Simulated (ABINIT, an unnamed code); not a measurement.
**Diamond (Fd-3m, 2 atoms a cell): G0W0 with ABINIT, start to end**

Wanted: ground state, empty states, screening and self-energy for Diamond (Fd-3m, 2 atoms a cell).

Main program and level: ABINIT 10.8.3; PBE and many-body steps on it, plane waves.

**Experimental background.**

- Gap 5.47 eV: experimental band gap used as input; bulk crystal (quoted in “Enhanced Electron Emission Performance and Air‐Surface Stability in ScO‐Terminated Diamond for Thermionic Energy Converters”, 2024, pmc:11600692).

- Gap 5.5 eV: band gap, experimental literature value; bulk crystal (quoted in “Fermi level pinning by defects can explain the large reported carbon 1s binding energy variations in diamond”, 2019, arxiv:1902.02958).

Most raw output is cut from this account.

## Step 1: The structure

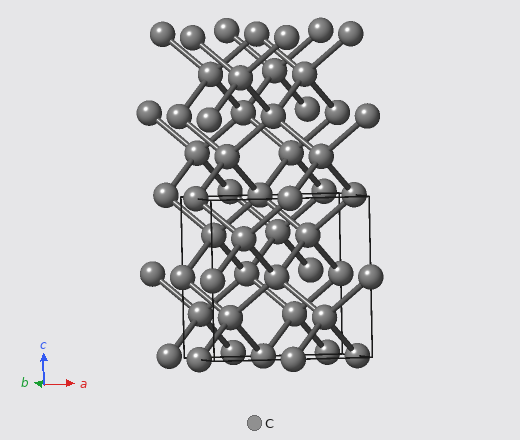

Start, viewed slightly off an axis; carbon grey. 1×2×2 cells are drawn. This picture shows the conventional cell, with its axes. Some periodic images of atoms are drawn too.

As a file:

```cif
data_structure
_symmetry_space_group_name_H-M 'Fd-3m:1'
_symmetry_Int_Tables_number 227
_cell_length_a 3.5667
_cell_length_b 3.5667
_cell_length_c 3.5667
_cell_angle_alpha 90.000
_cell_angle_beta 90.000
_cell_angle_gamma 90.000
_cell_volume 45.37
loop_
_atom_site_label
_atom_site_type_symbol
_atom_site_symmetry_multiplicity
_atom_site_Wyckoff_symbol
_atom_site_fract_x
_atom_site_fract_y
_atom_site_fract_z
_atom_site_occupancy
C1 C 8 b 0.00000 0.00000 0.50000 1
```

The cell and positions come from the Crystallography Open Database and are kept as given unless a step says otherwise.

## Step 2: Ground state

This step: ABINIT 10.8.3; DFT, PBE, plane waves, norm-conserving pseudopotentials.

The ground-state density comes first.

Input file run.abi:

```
acell 3*1.0 Angstrom
rprim 
  -0.000000000000 1.783370000000 1.783370000000
  1.783370000000 0.000000000000 1.783370000000
  1.783370000000 1.783370000000 0.000000000000
ntypat 1
znucl 6
natom 2
typat 1 1
xred 
  -0.000000000000 0.000000000000 -0.000000000000
  0.250000000000 0.250000000000 0.250000000000
pp_dirpath "pseudos"
pseudos "C.upf"
ecut 37
ngkpt 10 10 10
nshiftk 1
shiftk 0 0 0
kptopt 1
chksymbreak 0
nband 9
occopt 1
tolvrs 1e-10
nstep 60
prtwf 0
optforces 0
optstress 0
indata_prefix "in"
outdata_prefix "out"
tmpdata_prefix "tmp"
```

On the command line:

```bash
$ OMP_NUM_THREADS=1 mpirun -n 8 abinit run.abi > log
```

It took 4.7 s on 8 MPI ranks of Intel Xeon Platinum 8259CL at 2.50GHz (Skylake/Cascade Lake), shared host; peak memory 0.54 GiB; 35 s of CPU time.

Numbers from this step:

```
total energy               : -327.5546 eV
gap                        : 4.229 eV
k of the valence top       : 0, 0, 0
k of the conduction bottom : 0.4, 0.4, 0
least direct gap           : 5.626 eV
```

The gap is indirect, with the least direct gap 1.40 eV higher.

## Step 3: Bands along the symmetry lines

The cheap functional maps the bands first; the places of the edges decide which points the dearer methods must see.

Input file run.abi:

```
acell 3*1.0 Angstrom
rprim 
  -0.000000000000 1.783370000000 1.783370000000
  1.783370000000 0.000000000000 1.783370000000
  1.783370000000 1.783370000000 0.000000000000
ntypat 1
znucl 6
natom 2
typat 1 1
xred 
  -0.000000000000 0.000000000000 -0.000000000000
  0.250000000000 0.250000000000 0.250000000000
pp_dirpath "pseudos"
pseudos "C.upf"
ecut 37
iscf -2
irdden 1
kptopt 0
nkpt 50
kpt 
  0.00000000 0.00000000 0.00000000
  0.06250000 0.00000000 0.06250000
  0.12500000 0.00000000 0.12500000
  0.18750000 0.00000000 0.18750000
  0.25000000 0.00000000 0.25000000
  0.31250000 0.00000000 0.31250000
  0.37500000 0.00000000 0.37500000
  0.43750000 0.00000000 0.43750000
  0.50000000 0.00000000 0.50000000
  0.51562500 0.03125000 0.51562500
  0.53125000 0.06250000 0.53125000
  0.54687500 0.09375000 0.54687500
  0.56250000 0.12500000 0.56250000
  0.57812500 0.15625000 0.57812500
  0.59375000 0.18750000 0.59375000
  0.60937500 0.21875000 0.60937500
  0.62500000 0.25000000 0.62500000
  0.37500000 0.37500000 0.75000000
  0.32812500 0.32812500 0.65625000
  0.28125000 0.28125000 0.56250000
  0.23437500 0.23437500 0.46875000
  0.18750000 0.18750000 0.37500000
  0.14062500 0.14062500 0.28125000
  0.09375000 0.09375000 0.18750000
  0.04687500 0.04687500 0.09375000
  0.00000000 0.00000000 0.00000000
  0.06250000 0.06250000 0.06250000
  0.12500000 0.12500000 0.12500000
  0.18750000 0.18750000 0.18750000
  0.25000000 0.25000000 0.25000000
  0.31250000 0.31250000 0.31250000
  0.37500000 0.37500000 0.37500000
  0.43750000 0.43750000 0.43750000
  0.50000000 0.50000000 0.50000000
  0.50000000 0.46875000 0.53125000
  0.50000000 0.43750000 0.56250000
  0.50000000 0.40625000 0.59375000
  0.50000000 0.37500000 0.62500000
  0.50000000 0.34375000 0.65625000
  0.50000000 0.31250000 0.68750000
  0.50000000 0.28125000 0.71875000
  0.50000000 0.25000000 0.75000000
  0.50000000 0.21875000 0.71875000
  0.50000000 0.18750000 0.68750000
  0.50000000 0.15625000 0.65625000
  0.50000000 0.12500000 0.62500000
  0.50000000 0.09375000 0.59375000
  0.50000000 0.06250000 0.56250000
  0.50000000 0.03125000 0.53125000
  0.50000000 0.00000000 0.50000000
istwfk *1
nband 11
nbdbuf 2
tolwfr 1e-08
nstep 40
prtwf 0
prtvol 0
indata_prefix "in"
outdata_prefix "out"
tmpdata_prefix "tmp"
```

It took 2.8 s on 8 MPI ranks; peak memory 0.07 GiB.

Numbers from this step:

```yaml
gap: 4.190 eV
k_of_the_valence_top: 0, 0, 0
k_of_the_conduction_bottom: 0.375, 0, 0.375
least_direct_gap: 5.626 eV
```

The gap is 4.190 eV, −0.039 eV from the run before at this level.

The electronic bands at the labelled points (eV, zero at the top of the highest filled band; v1 is the highest filled band, c1 the lowest empty one):

```tsv
point	v4	v3	v2	v1	c1	c2	c3	c4
Γ	-21.49	0.00	0.00	0.00	5.63	5.63	5.63	13.33
X	-12.78	-12.78	-6.32	-6.32	4.83	4.83	16.82	16.82
U	-12.99	-11.74	-9.33	-5.38	5.74	10.80	14.40	15.64
jump to K	-12.99	-11.74	-9.33	-5.38	5.74	10.80	14.40	15.64
Γ	-21.49	0.00	0.00	0.00	5.63	5.63	5.63	13.33
L	-15.71	-13.39	-2.81	-2.81	8.52	8.52	8.90	15.71
W	-11.99	-11.99	-8.33	-8.33	10.68	10.68	12.35	12.35
X	-12.78	-12.78	-6.32	-6.32	4.83	4.83	16.82	16.82
```

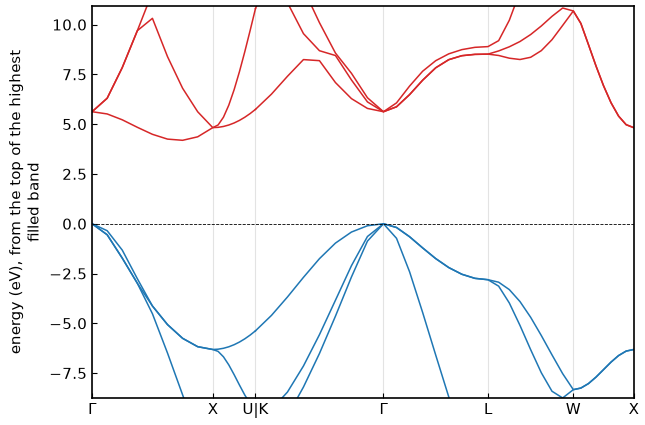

Electronic bands along the path; lines of filled and empty bands in two colours.

## Step 4: Empty states on the mesh, 8×8×8 mesh, 74 bands

The sums over transitions need many empty states on a uniform mesh; this step solves for them.

Input file run.abi:

```
acell 3*1.0 Angstrom
rprim 
  -0.000000000000 1.783370000000 1.783370000000
  1.783370000000 0.000000000000 1.783370000000
  1.783370000000 1.783370000000 0.000000000000
ntypat 1
znucl 6
natom 2
typat 1 1
xred 
  -0.000000000000 0.000000000000 -0.000000000000
  0.250000000000 0.250000000000 0.250000000000
pp_dirpath "pseudos"
pseudos "C.upf"
ecut 37
ngkpt 8 8 8
nshiftk 1
shiftk 0 0 0
kptopt 1
chksymbreak 0
irdden 1
istwfk *1
nband 74
prtvol 0
optdriver 6
gwr_task "HDIAGO"
paral_kgb 0
occopt 1
indata_prefix "in"
outdata_prefix "out"
tmpdata_prefix "tmp"
```

Elapsed: 5.3 s, on 8 MPI ranks; peak memory 0.81 GiB.

This step gave:

```yaml
gap: 4.190 eV
k_of_the_valence_top: 0, 0, 0
k_of_the_conduction_bottom: 0.375, 0.375, 0
least_direct_gap: 5.626 eV
k_points_computed: 29
lowest_point_of_the_top_converged_band_above_the_valence_top: 157.2196 eV
```

On this mesh the gap is 4.190 eV.

## Step 5: Screening, 8×8×8 mesh, 66 bands, screening to 239.5 eV

The RPA dielectric matrix is built and inverted for each q.

This step: RPA screening on PBE, plane waves, norm-conserving pseudopotentials.

run.abi, as its differences from that of step 4:

```diff
@@ -20,10 +20,11 @@
 chksymbreak 0
-irdden 1
 istwfk *1
-nband 74
-prtvol 0
-optdriver 6
-gwr_task "HDIAGO"
-paral_kgb 0
 occopt 1
+irdwfk 1
+optdriver 3
+nband 66
+ecuteps 8.8
+inclvkb 2
+awtr 1
+symchi 1
 indata_prefix "in"
```

Elapsed: 39 s, on 8 MPI ranks; peak memory 1.1 GiB.

This step gave:

* ε∞ with local fields, on this mesh, along the program's q direction: 5.512
* the same without local fields: 5.949
* plasma frequency: 31.18 eV
* plane waves in the screening matrix: 113

Local fields lower ε∞ by 7 %.

## Step 6: Self-energy, 8×8×8 mesh, 66 bands, screening to 239.5 eV

The self-energy is evaluated for the states that the input lists, and the levels follow from it, in one-shot runs by the linearised quasiparticle equation.

This step: G0W0 on PBE, plane waves, norm-conserving pseudopotentials.

run.abi, as its differences from that of step 5:

```diff
@@ -23,8 +23,17 @@
 irdwfk 1
-optdriver 3
+optdriver 4
 nband 66
+gwcalctyp 0
+ecutsigx 37
+symsigma 1
+nkptgw 2
+kptgw 
+  0.0000000000 0.0000000000 0.0000000000
+  0.3750000000 0.3750000000 0.0000000000
+bdgw 
+  2 7
+  3 6
 ecuteps 8.8
-inclvkb 2
-awtr 1
-symchi 1
+irdscr 1
+ppmodel 1
 indata_prefix "in"
```

The job ended after 7.8 s (8 MPI ranks; peak memory 1.1 GiB).

Numbers from this step:

- G0W0 gap on the points computed: 5.475 eV
- starting gap on the mesh: 4.190 eV
- k of the valence top: 0, 0, 0
- k of the conduction bottom: 0.375, 0.375, 0
- Z at the valence top: 0.831
- Z at the conduction bottom: 0.842
- least direct G0W0 gap on the computed points: 7.406 eV

The gap on the mesh goes from 4.19 eV to 5.47 eV, a correction of +1.28 eV. The start differs from the 4.23 eV found before because the two sample other k points.

Limits: finite bands, cutoff and mesh. v1 is the top filled band, c1 the lowest empty one. Levels before and after the correction, in eV, zero at the valence-band top of each column:

```tsv
	conduction bottom	valence top
Kohn-Sham	4.19	0.00
G0W0	5.47	0.00
```

```tsv
	level	energy (eV)
Kohn-Sham	Γ v3-v1	0.000
Kohn-Sham	Γ c1-c3	5.626
Kohn-Sham	(0.375 0.375 0) v2-v1	-5.754
Kohn-Sham	(0.375 0.375 0) c1	4.190
Kohn-Sham	(0.375 0.375 0) c2	6.803
G0W0	Γ v3-v1	0.000
G0W0	Γ c1-c3	7.406
G0W0	(0.375 0.375 0) v2-v1	-6.132
G0W0	(0.375 0.375 0) c1	5.475
G0W0	(0.375 0.375 0) c2	8.068
```

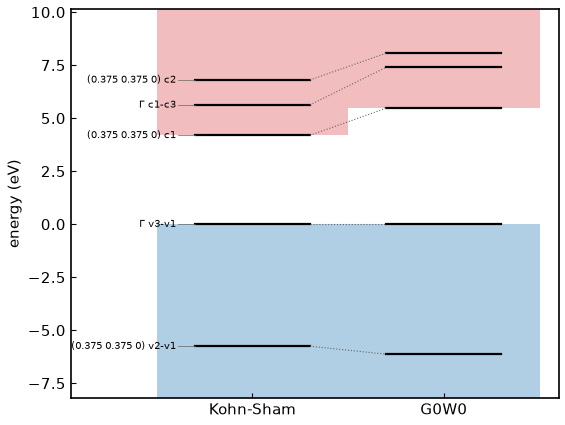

Levels before and after the correction. Shaded: valence and conduction bands.

## Step 7: Where the time went

Times are wall times on 8 MPI ranks of Intel Xeon Platinum 8259CL at 2.50GHz (Skylake/Cascade Lake), shared host, good to a factor of about two.

```tsv
step	time	share	memory (GiB)
ground state	4.7 s	8 %	0.54
bands along the symmetry lines	2.8 s	5 %	0.07
empty states on the mesh	5.3 s	9 %	0.81
screening	39 s	65 %	1.1
self-energy	7.8 s	13 %	1.1
```

## Step 8: Results

```json
{
  "PBE gap": "4.19 eV, indirect",
  "G0W0 gap on the mesh": "5.47 eV",
  "GW settings": "8×8×8 mesh, 66 bands, screening to 239.5 eV, Godby-Needs plasmon pole",
  "known limits": "not at the basis limit"
}
```

G0W0 moves the gap on the mesh from 4.19 eV to 5.47 eV (+1.28 eV), with Z of 0.83 and 0.84 at the edges. Local fields lower the RPA ε∞ on this mesh from 5.95 to 5.51. Only 2 of the mesh's irreducible points were corrected, so a valley elsewhere could overtake. The dearest step here is «screening». Against experiment, by G0W0@PBE: the gap of 5.47 eV lies +0.005 eV from the measured 5.47 eV (kind not stated, quoted 2024); the gap of 5.47 eV lies −0.03 eV from the measured 5.5 eV (kind not stated, quoted 2019). The calculation has static nuclei and no excitons; a measured gap holds zero-point and thermal motion, which mostly lowers it. Bands and cutoff are finite, so the gap is not at the basis limit. The miss can reach some tenths of an eV and take either sign; the mesh is an error of its own. In the G0W0 run levels were corrected at 2 k points alone, so a gap called «on the mesh» is the least over those, and an edge elsewhere would be missed.

[Paths, hosts, dates, memory and timing lines, banners, echoed tables and standing remarks are left out of the program output.]

[Logs are printed without paths, hosts, clocks, repeated set-up lines and the standing remarks that a program may print on its own settings, such as how far it seeks lower states.]

[Runs of the session that timed out or met a known fault of the program may be left out.]

[Hosts, paths, dates, database ids (printed as entryN), source tags and the programs' standing remarks are cut or masked in the printed files.]

[G0W0 gaps are taken among the corrected bands and points alone; a level outside them can change the order at an edge.]

[Where the unnamed code stands beside ABINIT at settings called matched, ABINIT's density can come from a denser mesh and the files from another edition; pairs whose starting gaps differed by over 0.03 eV were left out, so agreement reads better than it is.]
